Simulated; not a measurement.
# Quasi-harmonic thermodynamics of EuS (Fm-3m), part 2 of 4

How much does EuS expand with temperature?

DFT PBEsol, scalar-relativistic, plane waves, PAW (the session's first sound run).

So far. Step 2 (Probe on a coarse mesh): The start is under -5.5 GPa at this level and looks like a metal on this mesh.

The database entry behind the starting cell differs from later determinations by our own check (0.1 to 0.3 % short, probably kX units), so it need not match the best structure at ambient conditions.

### Step 4. A second relaxation

The relaxation is run once more from where the first one ended, as the script does after a large change of volume or of the gap, with mesh and occupations reviewed.

File input.yaml:

```yaml
crystal:
  lattice:
    - [0.0, 2.8623869504, 2.8623869504]
    - [2.8623869504, 0.0, 2.8623869504]
    - [2.8623869504, 2.8623869504, 0.0]
  atoms:
    - { symbol: Eu, position: [0.0, 0.0, 0.0], spin: 7.32 }
    - { symbol: S, position: [0.5, 0.5, 0.5] }
kpoints:
  mp_grid: { grid: [12, 12, 12] }
hamiltonian:
  xc: pbesol
scf:
  occupations: { method: gaussian, width: 0.1 }
  lower_state_search: "off"
output:
  forces: true
  stress: true
  eigenvalues: true
  populations: true
  write_density: true
  write_potential: true
  elf: true
  volumetric_format: npy
magnetization:
  spin_polarized: true
relax:
  adjacent_minimum: "off"
  f_tol: 0.005
  max_steps: 80
  cell: { stress_tol: 0.05 }
```

The run is started by

```sh
$ dft run input.yaml --threads 8 --pin off --max-ram 16384MiB --backend cpu --events-out ev --progress --plain --runs-dir out
```

Numbers of over 12 decimals in the logs are rounded to 6 here.

Log:

```text
[...]
Crystal: 2 atoms, lattice volume = 46.905 Å³
Basis set: ecut = 420 eV, 941 PW (Γ), exchange–correlation on 60×60×60 points (8 copies of the dense FFT grid, shifted against one another)
Bands: 20, of which v1, the nominal top of the filled ones, is band 12 counted from 1 (11 counted from 0)
Symmetry: 48 space group operations
[...]
k-points: 72 of 1728
[...]
Starting moments: Σ|m| = 7.32 μB on 1 of 2 sites
[...]
SCF iter   1: F=—  HF=-9551.728628 eV  |F-HF|=—  |Δ(HF+E_count)|=         —  Δρ=2.77e-1 (↑2.77e-1 ↓2.17e-1)  dr2=2.02e0  dr2_m=2.62e1  M=7.000 μB ∫|m|=7.253 μB  β_m=1.00  ethr=3.10e-3  ⟨swp⟩=5.4  Hψ=14288  notcnv=0
[...]
SCF iter  17: F=-9553.842677 eV  HF=-9553.842677 eV  |F-HF|=2.44e-10  |Δ(HF+E_count)|=  6.18e-10  Δρ=8.89e-7 (↑8.89e-7 ↓1.53e-7)  dr2=3.70e-10  dr2_m=8.17e-11  M=6.912 μB ∫|m|=7.044 μB  ethr=4.54e-12  ⟨swp⟩=5.2  Hψ=12796  notcnv=0
SCF 1 converged in 17 iterations: F = -9553.842677 eV  dr2 = 3.70e-10
[...]
relax step   1: F+E_penalty+E_count = -9553.84267702 eV  Δ(F+E_penalty+E_count) = +0.000e0 eV  max|allowed force component| = 2.800e-29 eV/Å  Δτ_max = 0.0000 Å  P = -0.002 GPa  Ω = 46.905 Å³  (17 SCF iters, dr2 threshold 1.00e-7 eV, accepted)
[...]
SCF iter   5: F=-9553.842677 eV  HF=-9553.842677 eV  |F-HF|=0.00e0  |Δ(HF+E_count)|=  1.82e-12  Δρ=4.21e-8 (↑4.21e-8 ↓3.37e-8)  dr2=3.80e-12  dr2_m=5.03e-14  M=6.912 μB ∫|m|=7.044 μB  ethr=1.00e-12  ⟨swp⟩=4.0  Hψ=10488  notcnv=0
SCF 2 converged in 5 iterations: F = -9553.842677 eV  dr2 = 3.80e-12
relax step   2: F+E_penalty+E_count = -9553.84267702 eV  Δ(F+E_penalty+E_count) = -2.256e-10 eV  max|allowed force component| = 2.261e-29 eV/Å  Δτ_max = 0.0000 Å  P = -0.002 GPa  Ω = 46.905 Å³  stress off target by 2.31e-3 GPa  SCF on the basis re-selected at this cell (its energy is not comparable with the rows above)  (5 SCF iters)
basis re-selected at this cell: Δ(F+E_penalty+E_count) = -2.256e-10 eV, ΔP = -0.000 GPa vs the last step (what re-selecting the basis moved, of the pressure what is left beyond the Pulay correction that the steps carried, after the strain that the cell walked since its last selection, with what the two solves' SCF thresholds leave and, on support functions, any second-order correction that the steps lacked; it is no  [...]
SCF converged after 5 iterations
Magnetization: 6.9120 μB (14.9560 up, 8.0440 down)
Absolute magnetization: 7.0441 μB (∫|ρ↑−ρ↓|, with the PAW one-centre terms)
[...]
Per-site moments (μB) at R_I (Å): [(6.653317, 1.18073461704), (-0.058373, 1.18073461704)]
Free energy (F): -9553.842677 eV
[...]
Internal energy: -9553.836257 eV  (E = F + TS)
E sigma→0 (E₀):  -9553.839467 eV
Entropy (-TS):   -0.006420 eV (-3.210 meV/atom)
Fermi energy:    11.619831 eV
[...]
--- Stress (GPa, compression-positive) ---
       -0.002312       0.000000       0.000000
        0.000000      -0.002312      -0.000000
        0.000000      -0.000000      -0.002312
  P = ⅓ Tr σ = -0.0023 GPa (-0.023 kbar)
--- Band table (eV; the first three rows and the last of 144) ---
  k-point 0 ↑: bands = [... 8 lower, 11.1597, 11.3622, 11.3622, 11.3622, 11.8070, 11.8070, 11.8070, 12.6213, ... 4 higher]
  k-point 1 ↑: bands = [... 8 lower, 11.1517, 11.3413, 11.3413, 11.3626, 11.6407, 11.6848, 11.6848, 12.7526, ... 4 higher]
  k-point 2 ↑: bands = [... 8 lower, 11.1320, 11.2964, 11.2964, 11.3636, 11.4686, 11.5109, 11.5109, 12.9467, ... 4 higher]
  k-point 71 ↓: bands = [... 8 lower, 13.8287, 13.8287, 15.7886, 15.7934, 15.7934, 15.8313, 15.9828, 16.3167, ... 4 higher]
--- Relaxed structure (1 steps of the walk, 1 accepted, 1 SCFs on fresh bases) ---
[...]
cell:  # Å, volume = 46.9046 Å³
    - [0.0, 2.8623869504, 2.8623869504]
    - [2.8623869504, 0.0, 2.8623869504]
    - [2.8623869504, 2.8623869504, 0.0]
  atoms:
    - { symbol: Eu, position: [0.0, 0.0, 0.0] }
    - { symbol: S, position: [0.500000, 0.500000, 0.500000] }
--- Löwdin populations: 2 sites ---
  site symbol       q [e]    m [muB]
     0     Eu     16.8901     6.9998
     1      S      6.0740    -0.1033
  spilling = 0.001560 (of n_electrons = 23.000000)
```

It took 3.2 s on 8 threads of Arm Neoverse V2, shared host; peak memory 0.48 GiB.

Little changed from the start: no atom moved by 0.005 Å and no cell edge by 0.1 %.

Numbers from this step:

```
pressure : -0.002312 GPa
```

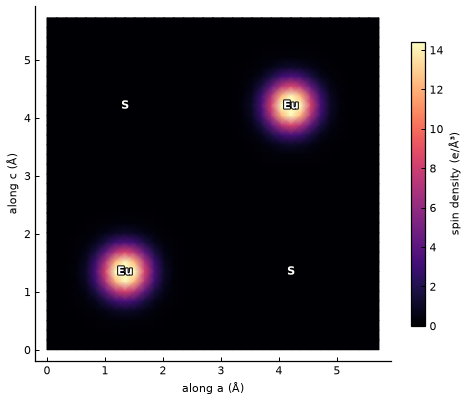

Spin density in the ac plane of the conventional cell at fractional y = 0.000, with atoms of Eu and S within 0.2 Å of it. The map starts off the cell's origin, so that atoms lie inside it.

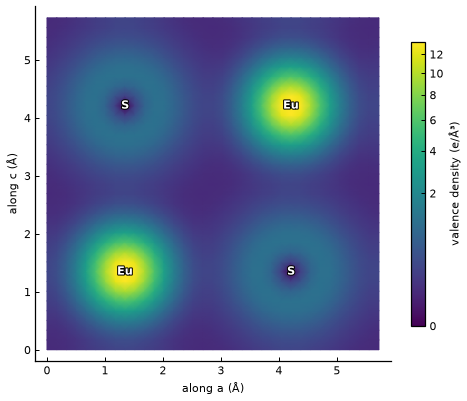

Valence density in the ac plane of the conventional cell at fractional y = 0.000, with atoms of Eu and S within 0.2 Å of it. It is the smooth field of the valence electrons, not physical close to the nuclei. The map starts off the cell's origin, so that atoms lie inside it. The colour scale is stretched toward low values.

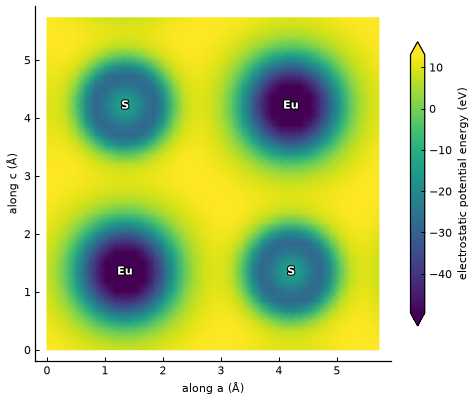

Electrostatic potential energy in the ac plane of the conventional cell at fractional y = 0.000, with atoms of Eu and S within 0.2 Å of it. With pseudopotentials it is smooth inside the atoms' cores, unlike the true potential. The map starts off the cell's origin, so that atoms lie inside it.

### Step 5. Tight relaxation

The thresholds are tightened for a last relaxation ahead of the phonons, and where mesh or smearing change with them the cell follows.

input.yaml, the sections that differ from step 4:

```yaml
scf:
  occupations: { method: gaussian, width: 0.15 }
  lower_state_search: "off"
output:
  forces: true
  stress: true
  eigenvalues: true
  populations: true
relax:
  adjacent_minimum: "off"
  f_tol: 0.001
  max_steps: 60
  cell: { stress_tol: 0.01 }
# crystal, kpoints, hamiltonian, magnetization: as in step 4
```

Log:

```text
[...]
Crystal: 2 atoms, lattice volume = 46.905 Å³
Basis set: ecut = 420 eV, 941 PW (Γ), exchange–correlation on 60×60×60 points (8 copies of the dense FFT grid, shifted against one another)
Bands: 20, of which v1, the nominal top of the filled ones, is band 12 counted from 1 (11 counted from 0)
Symmetry: 48 space group operations
[...]
- [0.0, 2.8623869504, 2.8623869504]
    - [2.8623869504, 0.0, 2.8623869504]
    - [2.8623869504, 2.8623869504, 0.0]
  atoms:
    - { symbol: Eu, position: [0.0, 0.0, 0.0] }
    - { symbol: S, position: [0.500000, 0.500000, 0.500000] }
--- Löwdin populations: 2 sites ---
  site symbol       q [e]    m [muB]
     0     Eu     16.8894     6.9954
     1      S      6.0746    -0.1019
  spilling = 0.001563 (of n_electrons = 23.000000)
[key lines of the parts left out:]
SCF converged after 7 iterations
Magnetization: 6.9089 μB (14.9544 up, 8.0456 down)
Free energy (F): -9553.846778 eV
Fermi energy:    11.641758 eV
P = ⅓ Tr σ = 0.0031 GPa (0.031 kbar)
```

Elapsed: 3 s, on 8 threads; peak memory 0.48 GiB.

Little changed from the start: no atom moved by 0.005 Å and no cell edge by 0.1 %.

Numbers from this step:

```yaml
magnetization: 6.909 μB
absolute_magnetization: 7.040 μB
site_moments: 6.651, -0.05771 μB
pressure: 0.003076 GPa
```

The residual pressure is 0.0031 GPa, small enough for phonons.

### Step 6. An input with a fault

This input was changed on purpose, to see how the program answers.

input.yaml, the sections that differ from step 5:

```yaml
kpoints:
  mp_grid: { grid: [13, 13, 13] }
scf:
  occupations: { method: gaussian, width: 0.15 }
  lower_state_search: "off"
  max_iter: 100
output:
  eigenvalues: true
  populations: true
phonons:
  supercell: [2, 2, 2]
  thermal_expansion: {}
# crystal, hamiltonian, magnetization: as in step 5
# relax: removed
```

Log:

```text
Error: 3 input errors — fix all and re-run
  1. invalid value for `phonons.supercell`: axis 0: the count 2 must divide kpoints.mp_grid.grid dimension 13 — the displaced supercells solve the k-mesh folded onto them, whose points must be the deck's own; the next dimension that the batch's repeats divide is 14
  2. invalid value for `phonons.supercell`: axis 1: the count 2 must divide kpoints.mp_grid.grid dimension 13 — the displaced supercells solve the k-mesh folded onto them, whose points must be the deck's own; the next dimension that the batch's repeats divide is 14
  3. invalid value for `phonons.supercell`: axis 2: the count 2 must divide kpoints.mp_grid.grid dimension 13 — the displaced supercells solve the k-mesh folded onto them, whose points must be the deck's own; the next dimension that the batch's repeats divide is 14
```

It took 0.02 s on 8 threads; peak memory 0.032 GiB.

The input was rejected at the start.

The program's message: “Error: 3 input errors — fix all and re-run
  1. invalid value for `phonons.supercell`: axis 0: the count 2 must divide kpoints.mp_grid.grid dimension 13 — the displaced supercells solve the k-mesh fol …”

The fault put into the input: a k mesh that the supercell doesn't divide.

(Part 2 of 4 ends here.)

[Logs are printed without paths, hosts, clocks, repeated set-up lines and the standing remarks that a program may print on its own settings, such as how far it seeks lower states.]

[Hosts, paths, dates, database ids (printed as entryN), source tags and the programs' standing remarks are cut or masked in the printed files.]

[A step with changed settings may run another functional than the one named; its input shows which.]
